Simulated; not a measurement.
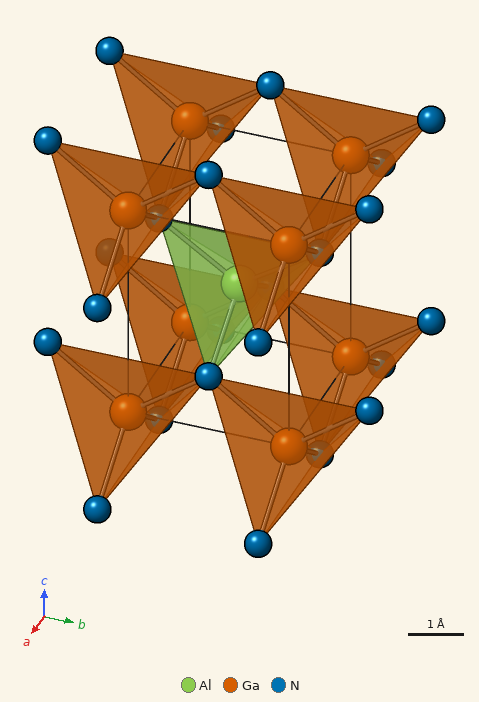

The structure (polyhedral view of the cell of the calculation, seen at an oblique angle; polyhedra are completed across the faces of the cell).

## Run report: AlGaN2, single-point calculation

The run: single-point calculation of AlGaN2 (P-4m2, 4 atoms in the cell). Method and program: DFT LDA, scalar-relativistic, plane waves, PAW, PAW set soft_1, no spin polarisation.

The structure derives from a Materials Project entry. Figures and captions count atoms from 1; the log counts them from 0 in places.

The input
```yaml
crystal:
  lattice:
    - [3.1408770487, 0.0, 0.0]
    - [0.0, 3.1408770487, 0.0]
    - [0.0, 0.0, 4.42383794]
  atoms:
    - { symbol: Al, position: [0.5, 0.5, 0.5] }
    - { symbol: Ga, position: [0.0, 0.0, 0.0] }
    - { symbol: "N", position: [0.5, 0.0, 0.73826481] }
    - { symbol: "N", position: [0.0, 0.5, 0.26173519] }
basis:
  ecutwfc: 520.0
kpoints:
  mp_grid: { grid: [6, 6, 4] }
hamiltonian:
  xc: lda
  pseudopotentials: { kind: paw, paw: { folder: soft_1 } }
scf:
  occupations: { method: gaussian, width: 0.1 }
output:
  forces: true
  stress: true
  eigenvalues: true
```

Run on 2 threads of Arm Neoverse N1, 98 GiB of memory available, shared host.

Launched with:
```bash
dft run input.yaml --threads 2 --pin off --max-ram 4096MiB --backend cpu --events-out ev --progress --plain --runs-dir out
```

Log
```
Warning: [file] the record states the generating functional pbe (its physics header spells it `PBE`), which answers neither for hamiltonian.xc's functional nor for the lda family's — results may be inconsistent (PPs are generated against a specific XC)
Warning: [file] the record states the generating functional pbe (its physics header spells it `PBE`), which answers neither for hamiltonian.xc's functional nor for the lda family's — results may be inconsistent (PPs are generated against a specific XC)
Warning: [file] the record states the generating functional pbe (its physics header spells it `PBE`), which answers neither for hamiltonian.xc's functional nor for the lda family's — results may be inconsistent (PPs are generated against a specific XC)
Engine: dft, aarch64-unknown-linux-gnu
Pseudopotentials: kind: paw
Pseudopotential: Al, paw, valence charge 3, recommended cutoff 420 eV (normal), [file]
Pseudopotential: Ga, paw, valence charge 13, recommended cutoff 420 eV (normal), [file]
Pseudopotential: N, paw, valence charge 5, recommended cutoff 420 eV (normal), [file]
Functional definition: SPW92
  exchange = slater_x
  correlation = pw_c
Crystal: 4 atoms, lattice volume = 43.642 Å³
Basis set: ecut = 520 eV, 1181 PW (Γ)
Bands: 17, of which v1, the nominal top of the filled ones, is band 13 counted from 1 (12 counted from 0)
Symmetry: 8 space group operations
Space group: P-4m2 (ITA 115), of the structure as read, at distance tolerance 3.5e-5 Å
k-points: 30 of 144 (time reversal used)
Non-local potential: Al, projectors of the file, l = 0: 2, l = 1: 2, l = 2: 1
Non-local potential: Ga, projectors of the file, l = 0: 2, l = 1: 2, l = 2: 3, l = 3: 1
Non-local potential: N, projectors of the file, l = 0: 2, l = 1: 2, l = 2: 1
PAW form: soft (Blöchl's): semilocal exchange-correlation on the pseudo side does not see the compensation charge
PAW frozen core: Al, regenerated for the run's functional, and the local potential with it (the file was generated under x = pbe(κ = 0.804, μ = 0.2195149727645171), c = pbe(β = 0.06672455060314922))
PAW frozen core: Ga, regenerated for the run's functional, and the local potential with it (the file was generated under x = pbe(κ = 0.804, μ = 0.2195149727645171), c = pbe(β = 0.06672455060314922))
PAW frozen core: N, regenerated for the run's functional, and the local potential with it (the file was generated under x = pbe(κ = 0.804, μ = 0.2195149727645171), c = pbe(β = 0.06672455060314922))
PAW one-centre angular grid: Al, 110 points (default); XC on 64 Gauss nodes
PAW one-centre angular grid: Ga, 590 points (default); XC on 64 Gauss nodes
PAW one-centre angular grid: N, 110 points (default); XC on 64 Gauss nodes
Initial density: superposition of atomic densities (chi_scale 0.1, normalization cell, long waves kept (reshape's long-wave potential 0.05 eV rms))
Initial wavefunctions: pseudopotential atomic-orbital guess
Functional: x = slater, c = lda
SCF iter   1: F=—  HF=-4973.864486 eV  |F-HF|=—  |Δ(HF+E_count)|=         —  Δρ=1.20e-1  dr2=6.13e0  ethr=3.10e-3  ⟨swp⟩=5.0  Hψ=2366  notcnv=0
preconditioner: auto → none  [insulator: Δε(μ)=3.917 eV  Ē_g=16.452 eV  σ=0.100 eV  W_gap=1.00  n_scr=14 (ndim 8)  ℏωp=28.7 eV  f_vac=0.000  D(μ)=0.00/eV (n_scr^D=0)  ε∞_Penn≈4.0]
SCF iter   2: F=—  HF=-4972.013369 eV  |F-HF|=—  |Δ(HF+E_count)|=    1.85e0  Δρ=3.57e-2  dr2=3.24e-1  ethr=3.10e-3  ⟨swp⟩=2.6  Hψ=1293  notcnv=0
SCF iter   3: F=—  HF=-4971.895533 eV  |F-HF|=—  |Δ(HF+E_count)|=   1.18e-1  Δρ=1.37e-2  dr2=3.75e-2  ethr=1.24e-3  ⟨swp⟩=2.9  Hψ=1000  notcnv=0
SCF iter   4: F=—  HF=-4971.885209 eV  |F-HF|=—  |Δ(HF+E_count)|=   1.03e-2  Δρ=2.71e-3  dr2=2.94e-3  ethr=1.44e-4  ⟨swp⟩=2.0  Hψ=1024  notcnv=0
SCF iter   5: F=—  HF=-4971.882551 eV  |F-HF|=—  |Δ(HF+E_count)|=   2.66e-3  Δρ=3.73e-4  dr2=2.76e-5  ethr=1.13e-5  ⟨swp⟩=2.0  Hψ=914  notcnv=0
SCF iter   6: F=—  HF=-4971.882542 eV  |F-HF|=—  |Δ(HF+E_count)|=   8.86e-6  Δρ=1.04e-4  dr2=2.85e-6  ethr=1.06e-7  ⟨swp⟩=2.3  Hψ=908  notcnv=0
SCF iter   7: F=-4971.882541 eV  HF=-4971.882541 eV  |F-HF|=7.06e-9  |Δ(HF+E_count)|=   6.73e-7  Δρ=9.52e-6  dr2=1.82e-8  ethr=3.85e-10  ⟨swp⟩=2.6  Hψ=2060  notcnv=0
SCF 1 converged in 7 iterations: F = -4971.882541 eV  dr2 = 1.82e-8
  greatest PAW one-centre occupation: 0.996 electrons in one spin orbital (limit 2), on the Ga atom at site 1 (counted from 0), in its partial waves of l = 2
SCF converged after 7 iterations
Free energy (F): -4971.882541 eV
Harris-Foulkes:  -4971.882541 eV  (|F-HF|=7.06e-9)
Internal energy: -4971.882541 eV  (E = F + TS)
E sigma→0 (E₀):  -4971.882541 eV
Fermi energy:    9.502225 eV
--- Per-component energies (eV) ---
  E_band       = -7.801992
  E_kinetic    = 396.169373
  E_local      = -1920.546504  (includes V_loc(G=0)·N_el)
  E_nonlocal   = -4.912395
  E_hartree    = 1112.243280
  E_xc         = -219.154178
  E_vxc        = -237.235071  (∫ρ·V_xc dr)
  E_paw        = -2604.016615  (= ΣΔE_a)
  E_vpaw       = -465.764524  (= ΣTr[D̂ρ^β])
  E_aug_tail   = -0.000067  (compensation charges beyond the density's cutoff)
  E_ewald      = -1733.609721
  E_core_change = 1.944286  (= ΣΔE_core)
  E_smearing   = -0.000000  (= −TS)
  E_closure    = 0.000000  (closes the sum)
  Σ components = -4971.882541   (vs F -4971.882541, Δ=0.00e0)
--- Forces (eV/Å), atoms counted from 1 ---
  atom   1  Al    -0.00000000     0.00000000     0.00000000
  atom   2  Ga     0.00000000     0.00000000     0.00000000
  atom   3  N      0.00000000     0.00000000     0.19745347
  atom   4  N      0.00000000     0.00000000    -0.19745347
  max |Σ_I F_I| component: 5.55e-17 eV/Å
--- Stress (GPa, compression-positive) ---
       -4.918374       0.000000      -0.000000
        0.000000      -4.918374       0.000000
       -0.000000       0.000000      -5.163915
  P = ⅓ Tr σ = -5.0002 GPa (-50.002 kbar)
--- Band table (eV; the first three rows and the last of 30) ---
  k-point 0: bands = ["-7.2820", "-5.9879", "-5.0584", "-5.0584", "-5.0155", "-4.8611", "-3.5245", "2.4837", "5.7341", "5.7341", "7.8310", "8.0715", "8.0715", "10.9305", "11.5858", "15.5213", "19.1527"]
  k-point 1: bands = ["-7.0246", "-6.0306", "-5.0620", "-5.0620", "-5.0069", "-4.8610", "-4.0773", "3.1963", "6.0026", "6.0026", "6.7558", "7.6859", "7.6859", "11.9387", "12.4853", "15.8213", "18.0936"]
  k-point 2: bands = ["-6.5951", "-6.1889", "-5.0655", "-5.0655", "-4.9736", "-4.8609", "-4.6625", "4.2291", "5.5402", "6.5115", "6.5115", "7.0650", "7.0650", "13.2652", "13.4118", "15.8503", "17.1468"]
  k-point 29: bands = ["-5.9796", "-5.9796", "-5.0609", "-4.8999", "-4.8821", "-3.2681", "-3.2681", "2.8139", "3.6750", "4.0711", "4.8129", "4.8279", "4.8279", "14.1819", "14.1819", "16.7235", "18.7736"]
```

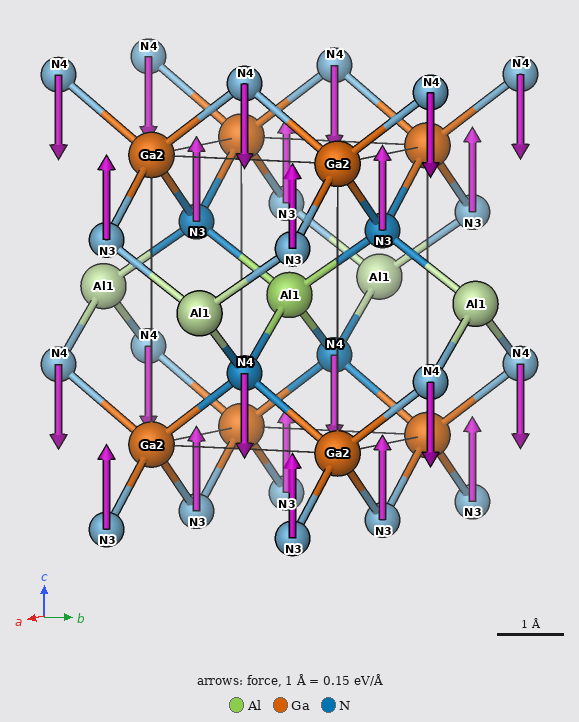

Forces on the atoms as pink arrows (ball-and-stick view of the cell of the calculation, seen at an oblique angle; neighbours outside the cell are drawn fainter; atoms are numbered from 1 in the order of the input). The largest act on N3, N4 (0.20 eV/Å). The geometry is not a stationary point of this energy.

Key numbers

```tsv
quantity	value
outcome	converged
space group (tolerance 0.01 Å)	P-4m2 (115)
electrons treated	26
free energy	−4971.8825 eV
Fermi energy	9.502 eV
gap on the k-point mesh	2.86 eV
pressure	−5.00 GPa
largest force (length of the vector)	0.197 eV/Å
wall time	2.9 s (CPU time 5.3 s)
peak memory	0.33 GiB
```

The program warns: the PAW datasets were made with another functional. The cell is under a tension of 5.0 GPa at this level, so it is not at its equilibrium volume.
